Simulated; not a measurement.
# How the atoms sit in SrIn₂O₄

SrIn₂O₄, orthorhombic, space group Pnma (No. 62), with a = 9.849 Å, b = 3.276 Å and c = 11.533 Å. This is the relaxed structure, by r²SCAN.

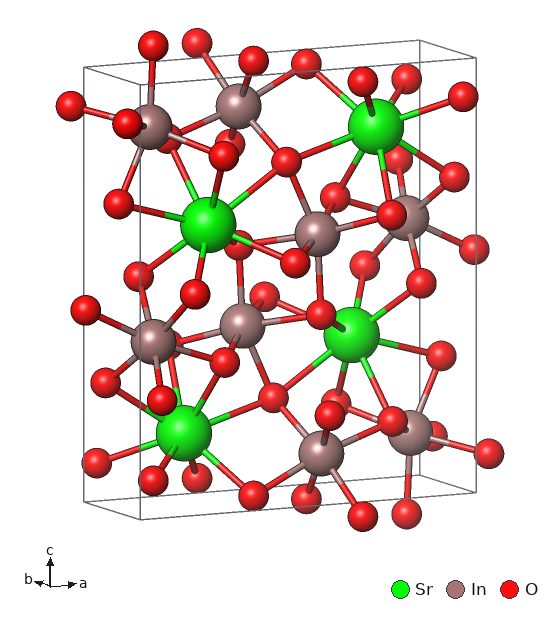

The frame is the conventional cell. Atoms beyond the cell are drawn where they complete the neighbours of those inside.

Each Sr has eight O neighbours, four at 2.54 Å and four at 2.68–2.74 Å. Of the 8 In atoms in the cell, 4 have six O neighbours, 2.16–2.23 Å away, at the corners of a distorted octahedron. The other 4 have six O neighbours, 2.15–2.25 Å away. Each O is bound to three In and two Sr. The bonds link all atoms into one three-dimensional net.

The conventional cell holds 4 formula units in 372.1 Å³, which makes a density of 6.81 g/cm³.

Cost of the run (cell relaxation, r2SCAN, SrIn2O4, 28 atoms, k-mesh 3×8×3, cutoff 500 eV): 2.3 min of wall time on 4 threads of Arm Neoverse V1, shared host.
